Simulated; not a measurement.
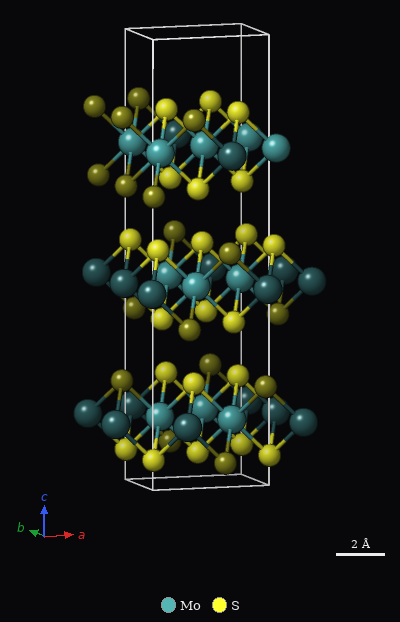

*The structure (ball-and-stick view of the cell 2 times as large as that of the calculation, set on its symmetry axes, seen slightly off an axis; neighbours outside the cell are drawn fainter). An atom can appear more than once, as a periodic image.*

## Run report: MoS$_{2}$, single-point calculation

System: MoS$_{2}$ (C2/m, 9 atoms in the cell).
Method: DFT PBEsol+D3(BJ), scalar-relativistic, plane waves, PAW, PAW set soft_1, no spin polarisation.

The structure derives from an entry of the Crystallography Open Database. Figures and captions count atoms from 1; the log counts them from 0 in places.

Log:
```
Warning: [file] the record states the generating functional pbe (its physics header spells it `PBE`), which answers neither for hamiltonian.xc's functional nor for the pbesol family's — results may be inconsistent (PPs are generated against a specific XC)
Warning: [file] the record states the generating functional pbe (its physics header spells it `PBE`), which answers neither for hamiltonian.xc's functional nor for the pbesol family's — results may be inconsistent (PPs are generated against a specific XC)
Engine: dft, x86_64-unknown-linux-gnu
Pseudopotentials: kind: paw
Pseudopotential: Mo, paw, valence charge 14, recommended cutoff 420 eV (normal), [file]
Pseudopotential: S, paw, valence charge 6, recommended cutoff 420 eV (normal), [file]
Functional definition: PBEsol
  exchange = pbesol_x
  correlation = pbesol_c
Crystal: 9 atoms, lattice volume = 159.288 Å³
Basis set: ecut = 420 eV, 3091 PW (Γ), exchange–correlation on 48×48×270 points (8 copies of the dense FFT grid, shifted against one another)
Bands: 48, of which v1, the nominal top of the filled ones, is band 39 counted from 1 (38 counted from 0)
Symmetry: 4 space group operations
Space group: C2/m (ITA 12), of the structure as read, at distance tolerance 5.4e-5 Å
k-points: 162 of 588
Non-local potential: Mo, projectors of the file, l = 0: 3, l = 1: 2, l = 2: 2, l = 3: 1
Non-local potential: S, projectors of the file, l = 0: 2, l = 1: 2, l = 2: 1
PAW form: soft (Blöchl's): semilocal exchange-correlation on the pseudo side does not see the compensation charge
PAW frozen core: Mo, regenerated for the run's functional, and the local potential with it (the file was generated under x = pbe(κ = 0.804, μ = 0.2195149727645171), c = pbe(β = 0.06672455060314922))
PAW frozen core: S, regenerated for the run's functional, and the local potential with it (the file was generated under x = pbe(κ = 0.804, μ = 0.2195149727645171), c = pbe(β = 0.06672455060314922))
PAW one-centre angular grid: Mo, 590 points (default); XC on 64 Gauss nodes
PAW one-centre angular grid: S, 110 points (default); XC on 64 Gauss nodes
Initial density: superposition of atomic densities (chi_scale 0.1, normalization cell, long waves kept (reshape's long-wave potential 0.17 eV rms))
Initial wavefunctions: pseudopotential atomic-orbital guess
Functional: x = pbesol(κ = 0.804, μ = 0.12345679012345678), c = pbesol(β = 0.046)
SCF iter   1: F=—  HF=-20013.801820 eV  |F-HF|=—  |Δ(HF+E_count)|=         —  Δρ=5.61e-2  dr2=6.78e0  ethr=3.10e-3  ⟨swp⟩=8.9  Hψ=39549  notcnv=0
preconditioner: auto → LDOS  [metal: Δε(μ)=0.011 eV  Ē_g=8.004 eV  σ=0.150 eV  W_gap=0.04  n_scr=32 (ndim 8)  ℏωp=21.6 eV  f_vac=0.081  D(μ)=2.06/eV (n_scr^D=8)  β→1.0]
SCF iter   2: F=—  HF=-20013.764463 eV  |F-HF|=—  |Δ(HF+E_count)|=   3.74e-2  Δρ=5.09e-2  dr2=6.52e0  ethr=3.10e-3  ⟨swp⟩=4.5  Hψ=23053  notcnv=0  defer=303
SCF iter   3: F=—  HF=-20011.467274 eV  |F-HF|=—  |Δ(HF+E_count)|=    2.30e0  Δρ=3.83e-3  dr2=3.50e-2  ethr=3.10e-3  ⟨swp⟩=4.1  Hψ=20164  notcnv=0  defer=317
SCF iter   4: F=—  HF=-20011.457309 eV  |F-HF|=—  |Δ(HF+E_count)|=   9.97e-3  Δρ=1.81e-3  dr2=1.45e-2  ethr=4.48e-5  ⟨swp⟩=2.4  Hψ=13443  notcnv=0  defer=317
SCF iter   5: F=—  HF=-20011.455494 eV  |F-HF|=—  |Δ(HF+E_count)|=   1.81e-3  Δρ=3.81e-4  dr2=3.10e-4  ethr=1.86e-5  ⟨swp⟩=2.0  Hψ=10006  notcnv=0  defer=317
SCF iter   6: F=—  HF=-20011.455549 eV  |F-HF|=—  |Δ(HF+E_count)|=   5.46e-5  Δρ=1.30e-4  dr2=3.66e-5  ethr=3.98e-7  ⟨swp⟩=2.6  Hψ=14840  notcnv=0  defer=317
SCF iter   7: F=—  HF=-20011.455662 eV  |F-HF|=—  |Δ(HF+E_count)|=   1.13e-4  Δρ=4.79e-5  dr2=5.11e-6  ethr=4.69e-8  ⟨swp⟩=2.1  Hψ=11589  notcnv=0  defer=317
SCF iter   8: F=—  HF=-20011.455662 eV  |F-HF|=—  |Δ(HF+E_count)|=   4.55e-7  Δρ=1.26e-5  dr2=4.25e-7  ethr=6.55e-9  ⟨swp⟩=2.0  Hψ=11548  notcnv=0  defer=317
SCF iter   9: F=-20011.455662 eV  HF=-20011.455662 eV  |F-HF|=4.28e-8  |Δ(HF+E_count)|=   2.70e-8  Δρ=4.21e-6  dr2=5.55e-8  ethr=1.28e-10  ⟨swp⟩=20.6  Hψ=71544  notcnv=0
SCF 1 converged in 9 iterations: F = -20011.455662 eV  dr2 = 5.55e-8
  greatest PAW one-centre occupation: 0.999 electrons in one spin orbital (limit 2), on the Mo atom at site 2 (counted from 0), in its partial waves of l = 0
SCF converged after 9 iterations
Free energy (F): -20011.455662 eV
Harris-Foulkes:  -20011.455662 eV  (|F-HF|=4.28e-8)
Internal energy: -20011.435695 eV  (E = F + TS)
E sigma→0 (E₀):  -20011.445679 eV
Entropy (-TS):   -0.019967 eV (-2.219 meV/atom)
Fermi energy:    11.081952 eV
--- Per-component energies (eV) ---
  E_band       = -465.768039
  E_kinetic    = 1909.325496
  E_local      = -8373.217260  (includes V_loc(G=0)·N_el)
  E_nonlocal   = 658.973340
  E_hartree    = 3518.920212
  E_xc         = -1057.499752
  E_vxc        = -1158.307420  (∫ρ·V_xc dr)
  E_paw        = -13016.500254  (= ΣΔE_a)
  E_vpaw       = -540.372879  (= ΣTr[D̂ρ^β])
  E_aug_tail   = 0.000127  (compensation charges beyond the density's cutoff)
  E_ewald      = -3649.039314
  E_disp       = -3.397885  (pairwise vdW)
  E_core_change = 0.999596  (= ΣΔE_core)
  E_smearing   = -0.019967  (= −TS)
  E_closure    = 0.000000  (closes the sum)
  Σ components = -20011.455662   (vs F -20011.455662, Δ=0.00e0)
--- Forces (eV/Å), atoms counted from 1 ---
  atom   1  Mo     0.00000000     0.00036042    -0.06435267
  atom   2  Mo     0.00000000     0.00000000     0.00000000
  atom   3  Mo     0.00000000    -0.00036042     0.06435267
  atom   4  S      0.00000000    -0.00000476     0.02439733
  atom   5  S      0.00000000    -0.00013265     0.12135919
  atom   6  S      0.00000000    -0.00001410     0.08920662
  atom   7  S      0.00000000     0.00013265    -0.12135919
  atom   8  S      0.00000000     0.00000476    -0.02439733
  atom   9  S      0.00000000     0.00001410    -0.08920662
  max |Σ_I F_I| component: 4.16e-17 eV/Å
--- Stress (GPa, compression-positive) ---
        0.013067       0.000000       0.000000
        0.000000       0.012386       0.003234
        0.000000       0.003234      -0.285090
  P = ⅓ Tr σ = -0.0865 GPa (-0.865 kbar)
--- Band table (eV; the first three rows and the last of 162) ---
  k-point 0: bands = ["-50.4437", "-50.4437", "-50.3938", "-24.6137", "-24.6137", "-24.5709", "-24.3698", "-24.3698", "-24.3698", "-24.3698", "-24.3181", "-24.3181", "-4.3995", "-4.1811", "-3.8804", "-3.2485", "-2.8704", "-2.5544", "3.6902", "4.2837", "4.9419", "6.9414", "7.4399", "7.4400", "7.4476", "7.4477", "7.4871", "7.4871", "7.7939", "9.0606", "9.4549", "10.3279", "10.3280", "10.3301", "10.3301", "10.3737", "10.3737", "10.5774", "10.9744", "11.1574", "11.1578", "11.2658", "11.2666", "11.3692", "11.3696", "14.4290", "14.4300", "14.5377"]
  k-point 1: bands = ["-50.4437", "-50.4437", "-50.3938", "-24.6137", "-24.6137", "-24.5709", "-24.3698", "-24.3698", "-24.3698", "-24.3698", "-24.3181", "-24.3181", "-4.3987", "-4.1838", "-3.8766", "-3.2542", "-2.8637", "-2.5572", "3.7002", "4.2527", "4.9750", "6.8807", "7.4400", "7.4400", "7.4476", "7.4476", "7.4871", "7.4871", "7.9052", "8.8892", "9.5875", "10.3280", "10.3280", "10.3300", "10.3300", "10.3737", "10.3737", "10.5434", "10.9845", "11.1572", "11.1574", "11.2666", "11.2670", "11.3690", "11.3692", "14.4296", "14.4301", "14.5374"]
  k-point 2: bands = ["-50.4408", "-50.4408", "-50.3909", "-24.6084", "-24.6084", "-24.5656", "-24.3961", "-24.3961", "-24.3757", "-24.3757", "-24.3445", "-24.3240", "-4.3098", "-4.0938", "-3.7911", "-3.2023", "-2.8327", "-2.5267", "3.8012", "4.3823", "5.0469", "6.5361", "6.9844", "7.1810", "7.4906", "7.5012", "7.5426", "7.8131", "8.1745", "9.1730", "9.4508", "9.8191", "9.8669", "9.9448", "10.0071", "10.0352", "10.0921", "10.4828", "10.6628", "11.3797", "11.4348", "11.4551", "11.5335", "11.6131", "11.6390", "14.1483", "14.2425", "14.3483"]
  k-point 161: bands = ["-50.3857", "-50.3857", "-50.3357", "-24.8841", "-24.8841", "-24.8328", "-24.5065", "-24.5065", "-24.4886", "-24.4886", "-24.4636", "-24.4369", "-2.3949", "-2.3087", "-2.2150", "-1.5276", "-1.4074", "-1.3172", "3.5808", "3.7274", "3.8385", "5.1599", "5.1773", "5.4129", "5.7762", "6.1544", "6.4570", "7.0737", "7.1368", "7.2209", "8.2021", "8.2210", "8.3729", "8.5592", "8.7777", "8.9529", "9.5116", "9.7241", "9.9344", "12.6961", "12.6962", "12.7460", "13.0375", "13.1970", "13.3932", "14.3105", "14.6678", "15.0163"]
```

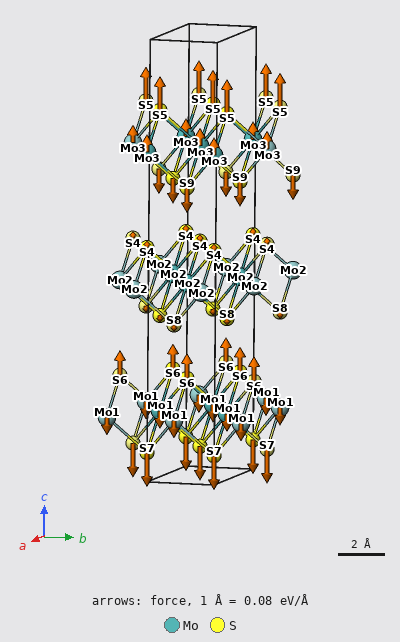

*Forces on the atoms as orange arrows (ball-and-stick view of the cell 2 times as large as that of the calculation, set on its symmetry axes, seen slightly off an axis; neighbours outside the cell are drawn fainter; atoms are numbered from 1 in the order of the input).*

The largest act on S5, S7 (0.12 eV/Å); S6, S9 (0.09 eV/Å); Mo1, Mo3 (0.06 eV/Å). The geometry is not a stationary point of this energy.

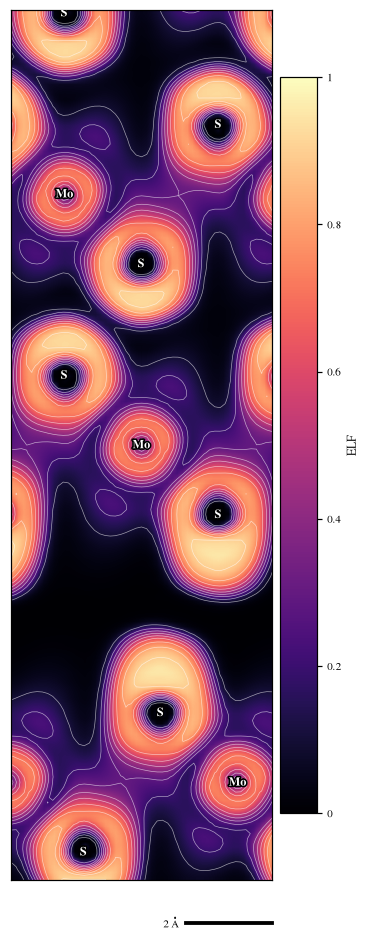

*ELF on the (010) plane of the conventional cell.*

Atoms in the plane: Mo and S. Mo–S (2.40 Å): the ELF is about 0.35 at the midpoint. The strong features right at Mo lie inside the PAW spheres (semicore, d or f shells) and say nothing about bonding. Core electrons are frozen (PAW), so the fields are smoothed inside the atomic spheres.

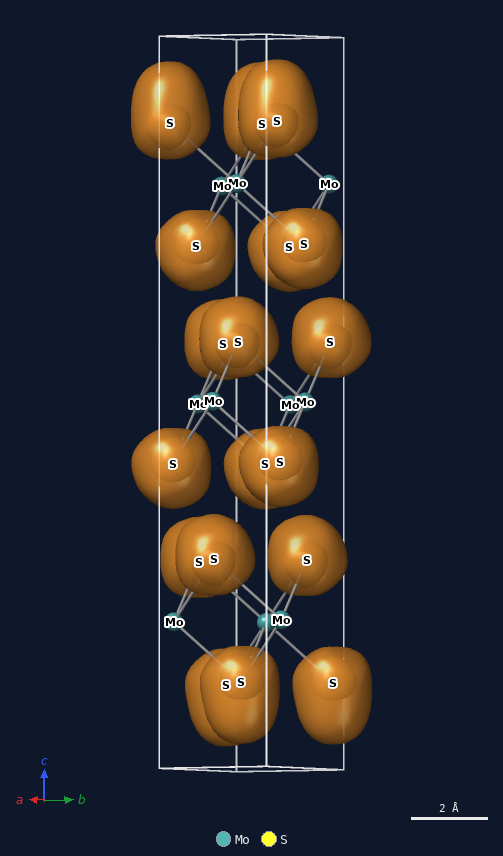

*Isosurface of the electron localisation function at 0.7 (orange), seen at an oblique angle. Only the valence region is drawn (cores and ρ < 0.01 e/Å³ removed). Sticks mark near contacts. The outline is the cell set on symmetry axes.*

Along the contacts the grid gives the following. Mo–S (2.40 Å): the ELF is about 0.35 at the midpoint.

This output came from the following input.

Input file:
```yaml
crystal:
  lattice:
    - [-1.5399048628, -2.6671934611, 0.0]
    - [1.5399048628, -2.6671934611, 0.0]
    - [0.0, -0.4445322435, 19.3911508613]
  atoms:
    - { symbol: Mo, position: [0.3208794334, 0.3208794334, 0.1494467997] }
    - { symbol: Mo, position: [0.6292999842, 0.6292999842, 0.4484001897] }
    - { symbol: Mo, position: [0.937720535, 0.937720535, 0.7473535798] }
    - { symbol: S, position: [0.9557154537, 0.9557154537, 0.531414555] }
    - { symbol: S, position: [0.2641360046, 0.2641360046, 0.8303679451] }
    - { symbol: S, position: [0.6472949029, 0.6472949029, 0.232461165] }
    - { symbol: S, position: [0.9944639638, 0.9944639638, 0.0664324344] }
    - { symbol: S, position: [0.3028845146, 0.3028845146, 0.3653858245] }
    - { symbol: S, position: [0.6113050655, 0.6113050655, 0.6643392145] }
basis:
  ecutwfc: 420
kpoints:
  mp_grid: { grid: [14, 14, 3] }
hamiltonian:
  xc: pbesol
  pseudopotentials: { kind: paw, paw: { folder: soft_1 } }
  dispersion: d3bj
scf:
  occupations: { method: gaussian, width: 0.15 }
output:
  forces: true
  stress: true
  eigenvalues: true
  write_density: true
  write_potential: true
  elf: true
  volumetric_format: npy
```

Command:
```bash
dft run input.yaml --threads 4 --pin off --max-ram 8192MiB --backend cpu --events-out ev --progress --plain --runs-dir out
```

Key numbers:

- outcome: converged
- space group (tolerance 0.01 Å): C2/m (12)
- electrons treated: 78
- free energy: −20011.4557 eV
- Fermi energy: 11.082 eV
- gap on the k-point mesh: none (metallic)
- pressure: −0.09 GPa
- largest force (length of the vector): 0.121 eV/Å
- hardware: 4 threads of AMD EPYC (Zen 5), 24 GiB of memory available, shared host
- wall time: 7.7 s (CPU time 30 s)
- peak memory: 1.1 GiB

The program warns: the PAW datasets were made with another functional.
